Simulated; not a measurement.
Run report: PaSb3, geometry relaxation (part 1 of 2)

The run: geometry relaxation of PaSb3 (8 atoms in the cell). Method and program: DFT PBE+U, scalar-relativistic, plane waves, PAW, Ueff = 3 eV on Pa f, spin-polarised.

The structure derives from a Materials Project entry. Figures and captions count atoms from 1; the log counts them from 0 in places.

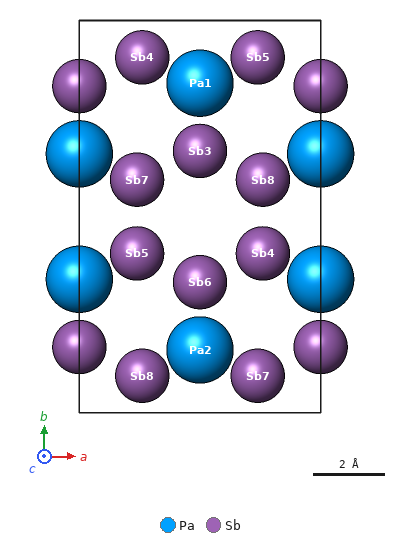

Fig. 1: The starting structure (spheres-only view of the cell 2 times as large as that of the calculation, set on its symmetry axes, along the c axis; atoms are numbered from 1 in the order of the input).

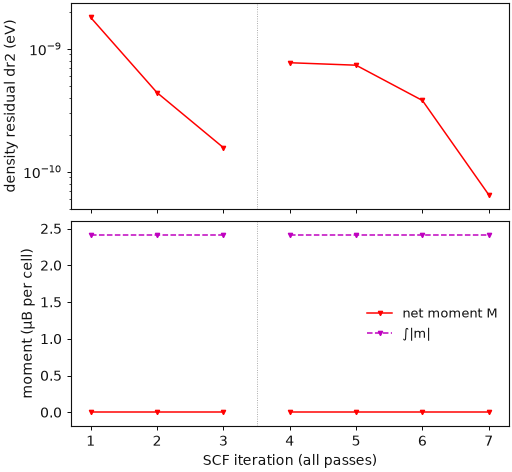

Fig. 2: Convergence of the self-consistent field: density residual dr2 and magnetic moment against the SCF iteration. The dotted lines part the SCF passes of the relaxation: geometry steps, rejected trials and re-solves on a re-selected basis. The passes take 3 and 4 iterations. The net moment stays at 0.0 μB per cell.

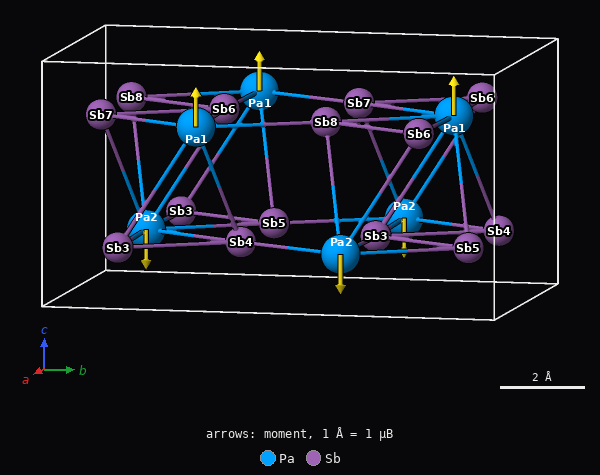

Fig. 3: Magnetic moments of the sites as yellow arrows (ball-and-stick view of the cell 2 times as large as that of the calculation, set on its symmetry axes, seen slightly off an axis; atoms are numbered from 1 in the order of the input); small moments hardly show. The run is collinear, so the axis drawn is arbitrary. Site moments: Pa1 (1.01 μB); Pa2 (−1.01 μB). They are counted near the atoms and needn't add up to the moment of the cell.

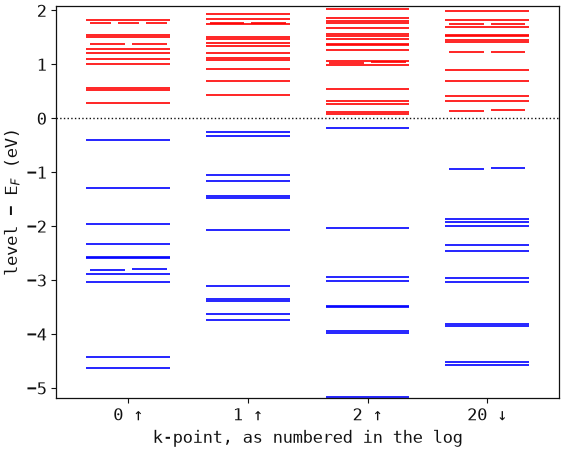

Fig. 4: Kohn–Sham levels near the Fermi level (dotted) at the few k-points that the log prints; levels within 0.02 eV of each other stand side by side. The system is metallic on the full mesh.

The input that produced these results follows, with the program's output.

### Input file
```yaml
crystal:
  lattice:
    - [6.8042184028, 0.0, 0.0]
    - [-3.4021092014, 5.5294197971, 0.0]
    - [0.0, 0.0, 5.8947623201]
  atoms:
    - { symbol: Pa, position: [0.340110175, 0.6802203501, 0.75], spin: 1.11 }
    - { symbol: Pa, position: [0.6598896882, 0.3197793764, 0.25], spin: -1.11 }
    - { symbol: Sb, position: [0.1673180047, 0.3346360094, 0.25] }
    - { symbol: Sb, position: [0.1666959918, 0.8118738647, 0.25] }
    - { symbol: Sb, position: [0.645177873, 0.8118738647, 0.25] }
    - { symbol: Sb, position: [0.8326821356, 0.6653642713, 0.75] }
    - { symbol: Sb, position: [0.8333042939, 0.1881261317, 0.75] }
    - { symbol: Sb, position: [0.3548218378, 0.1881261317, 0.75] }
basis:
  ecutwfc: 420
  ecutrho_ratio: 4
kpoints:
  mp_grid: { grid: [4, 4, 4] }
hamiltonian:
  xc: pbe
  hubbard: { sites: [{ species: Pa, l: f, u_eff: 3.0 }] }
scf:
  occupations: { method: gaussian, width: 0.05 }
  lower_state_search: "off"
output:
  forces: true
  stress: true
  eigenvalues: true
  populations: true
magnetization:
  spin_polarized: true
relax:
  f_tol: 0.01
  max_steps: 40
  cell: { stress_tol: 0.1, fix: [volume] }
checkpoint:
  read: start.run
  write: ck
  compress: false
  write_wavefunctions: false
  write_every: 100000
```

Launched with:
```bash
dft run input.yaml --threads 8 --pin off --max-ram 12288MiB --backend cpu --events-out ev --progress --plain --runs-dir out
```

### Output
```
Warning: checkpoint.read: spin seed differs: saved 46200cdc075f…, current 6174a47c8415…; the loaded state replaces the seed-built initial guess (but the starting_ns of a DFT+U solve that opens without the state's occupation matrices), so the run may converge into the producing seed's basin, or, where the symmetry group that follows from this deck's starting moments and starting_ns does not hold the saved magnetisation, lose that magnetisation at its first build. Where atoms have moved since the state was saved, this difference can also decide whether moments are moved with them. A self-consistent run of this deck without the state starts from its starting moments and, under a DFT+U term, its starting_ns
Pa: projections on atomic orbitals take those of the free atom [Xe 4f14 5d10] 5f2 6s2 6p6 6d1 7s2, of charge +0.00 (hamiltonian.pseudopotentials.projection_atoms); the dataset's partial waves leave at most 6.5e-5 of an orbital's norm unspanned inside its sphere
Sb: projections on atomic orbitals take those of the free atom [Kr] 4d10 5s2 5p3, of charge +0.00 (hamiltonian.pseudopotentials.projection_atoms); the dataset's partial waves leave at most 3.6e-6 of an orbital's norm unspanned inside its sphere
band count auto-derived: 76 (N_el = 116.0; filled up to band 58; 71 by the electrons, moments and atoms)
Engine: dft, aarch64-unknown-linux-gnu
Pseudopotentials: kind: paw
Pseudopotential: Pa, paw, valence charge 13, recommended cutoff 420 eV (normal), Pa.paw
Pseudopotential: Sb, paw, valence charge 15, recommended cutoff 420 eV (normal), Sb.paw
Functional definition: PBE
  parameter kappa = 0.804
  parameter beta = 0.06672455060314922
  exchange = pbe_x(kappa = kappa, mu = beta*pi^2/3)
  correlation = pbe_c(beta = beta)
Crystal: 8 atoms, lattice volume = 221.781 Å³
Basis set: ecut = 420 eV, 4323 PW (Γ), exchange–correlation on 96×90×80 points (8 copies of the dense FFT grid, shifted against one another)
Bands: 76, of which v1, the nominal top of the filled ones, is band 58 counted from 1 (57 counted from 0)
Symmetry: 4 space group operations
Space group: Amm2 (ITA 38), of the structure as read, at distance tolerance 6.1e-5 Å
Magnetic group: BNS 63.460 (UNI 558), of the structure as read, at distance tolerance 6.1e-5 Å
k-points: 21 of 64 (time reversal used)
Non-local potential: Pa, projectors of the file, l = 0: 3, l = 1: 2, l = 2: 2, l = 3: 3
Non-local potential: Sb, projectors of the file, l = 0: 2, l = 1: 2, l = 2: 2, l = 3: 2
PAW form: soft (Blöchl's): semilocal exchange-correlation on the pseudo side does not see the compensation charge
PAW one-centre angular grid: Pa, 590 points (default); XC on 64 Gauss nodes
PAW one-centre angular grid: Sb, 590 points (default); XC on 64 Gauss nodes
Initial density: read from a saved state, or passed on in memory by an earlier SCF of this step, an earlier step, the calling program or the single point that the run made first
Stability of the state it starts from, as read at its close in the collinear treatment: not read negative (Ritz values of 1 − χ₀K, real part plus size of imaginary part, from 0.12 to 0.18, by its mixing steps under the symmetry group of the SCF that read it); its run was given moments
Starting moments: Σ|m| = 2.22 μB on 2 of 8 sites; this step starts from the density that it was given
Initial wavefunctions: pseudopotential atomic-orbital guess
Functional: x = pbe(κ = 0.804, μ = 0.2195149727645171), c = pbe(β = 0.06672455060314922)
iter 1 solved again at ethr=2.75e-7 eV; its pass at ethr=3.10e-3 eV (dr2=3.19e-4 eV) is discarded
SCF iter   1: F=—  HF=-66201.517212 eV  |F-HF|=—  |Δ(HF+E_count)|=         —  Δρ=5.88e-7 (↑5.88e-7 ↓5.48e-7)  dr2=1.80e-9  dr2_m=1.35e-10  M=0.000 μB ∫|m|=2.412 μB  β_m=0.30  ethr=2.75e-7  ⟨swp⟩=3.5  Hψ=21149  notcnv=0
eigensolver tolerance schedule: the retry pair's looser diagonalisation over-reported the residual by 177695.96 of it (diagonalisation noise at an unbounded share of the residual, at the tolerance the schedule requests for it); recorded, not acted on — ethr = c·dr2/N_el stays at c = 1.0e-1
preconditioner: auto → Resta (q_TF=auto, 2.449 Å⁻¹)  ε∞=7.7  [insulator: Δε(μ)=0.053 eV  Ē_g=6.089 eV  σ=0.050 eV  W_gap=0.51  n_scr=66 (ndim 8)  ℏωp=15.8 eV  f_vac=0.000  D(μ)=1.71/eV (n_scr^D=8)  ε∞_Penn≈7.7]
spin=Collinear: Resta preconditioning applied to the charge; magnetization (m = ρ↑ − ρ↓) channel mixes plain (no charge-response kernel on spin).
SCF iter   2: F=—  HF=-66201.517137 eV  |F-HF|=—  |Δ(HF+E_count)|=   7.51e-5  Δρ=2.28e-7 (↑2.15e-7 ↓2.28e-7)  dr2=4.40e-10  dr2_m=1.96e-11  M=0.000 μB ∫|m|=2.412 μB  β_m=0.26  ethr=1.55e-12  ⟨swp⟩=8.2  Hψ=14061  notcnv=0
SCF iter   3: F=-66201.517137 eV  HF=-66201.517137 eV  |F-HF|=1.02e-10  |Δ(HF+E_count)|=  5.82e-11  Δρ=1.53e-7 (↑1.45e-7 ↓1.53e-7)  dr2=1.57e-10  dr2_m=8.89e-12  M=0.000 μB ∫|m|=2.412 μB  ethr=1.00e-12  ⟨swp⟩=1.0  Hψ=6595  notcnv=0
SCF 1 converged in 3 iterations: F = -66201.517137 eV  dr2 = 1.57e-10
  greatest PAW one-centre occupation: 0.996 electrons in one spin orbital (limit 2), on the Sb atom at site 4 (counted from 0), in its partial waves of l = 2
relax step   1: F+E_penalty+E_count = -66201.51713704 eV  Δ(F+E_penalty+E_count) = +0.000e0 eV  max|allowed force component| = 2.647e-3 eV/Å  Δτ_max = 0.0000 Å  P = -0.004 GPa  Ω = 221.781 Å³  fix = [volume]  reactions: volume -0.004 GPa  (3 SCF iters, dr2 threshold 1.00e-7 eV, accepted)
Initial density: handed on by an earlier stage of this run
Initial wavefunctions: pseudopotential atomic-orbital guess (no wavefunctions were taken with the density)
iter 1 solved again at ethr=2.75e-7 eV; its pass at ethr=3.10e-3 eV (dr2=3.19e-4 eV) is discarded
SCF iter   1: F=—  HF=-66201.517208 eV  |F-HF|=—  |Δ(HF+E_count)|=         —  Δρ=4.05e-7 (↑4.05e-7 ↓4.03e-7)  dr2=7.71e-10  dr2_m=6.64e-11  M=0.000 μB ∫|m|=2.412 μB  β_m=0.30  ethr=2.75e-7  ⟨swp⟩=3.5  Hψ=21149  notcnv=0
eigensolver tolerance schedule: the retry pair's looser diagonalisation over-reported the residual by 413420.11 of it (diagonalisation noise at an unbounded share of the residual, at the tolerance the schedule requests for it); recorded, not acted on — ethr = c·dr2/N_el stays at c = 1.0e-1
spin=Collinear: Resta preconditioning applied to the charge; magnetization (m = ρ↑ − ρ↓) channel mixes plain (no charge-response kernel on spin).
SCF iter   2: F=—  HF=-66201.517137 eV  |F-HF|=—  |Δ(HF+E_count)|=   7.06e-5  Δρ=3.13e-7 (↑3.10e-7 ↓3.13e-7)  dr2=7.36e-10  dr2_m=3.88e-11  M=0.000 μB ∫|m|=2.412 μB  β_m=0.23  ethr=1.00e-12  ⟨swp⟩=4.1  Hψ=10532  notcnv=0
SCF iter   3: F=—  HF=-66201.517137 eV  |F-HF|=—  |Δ(HF+E_count)|=  5.82e-11  Δρ=2.33e-7 (↑2.30e-7 ↓2.33e-7)  dr2=3.80e-10  dr2_m=2.19e-11  M=0.000 μB ∫|m|=2.412 μB  β_m=0.52  ethr=1.00e-12  ⟨swp⟩=1.1  Hψ=3198  notcnv=0
SCF iter   4: F=-66201.517137 eV  HF=-66201.517137 eV  |F-HF|=2.91e-11  |Δ(HF+E_count)|=  5.82e-11  Δρ=1.22e-7 (↑1.22e-7 ↓1.21e-7)  dr2=6.49e-11  dr2_m=5.21e-12  M=0.000 μB ∫|m|=2.412 μB  ethr=1.00e-12  ⟨swp⟩=5.3  Hψ=9628  notcnv=0
SCF 2 converged in 4 iterations: F = -66201.517137 eV  dr2 = 6.49e-11
  greatest PAW one-centre occupation: 0.996 electrons in one spin orbital (limit 2), on the Sb atom at site 3 (counted from 0), in its partial waves of l = 2
```

Timing: the PBE+U fixed-volume relaxation behind this (8 atoms in its input) needed 20 s of wall time on 8 threads of Arm Neoverse V1, with a peak memory of 1.4 GiB. The host was shared with other jobs. The program was a development build.
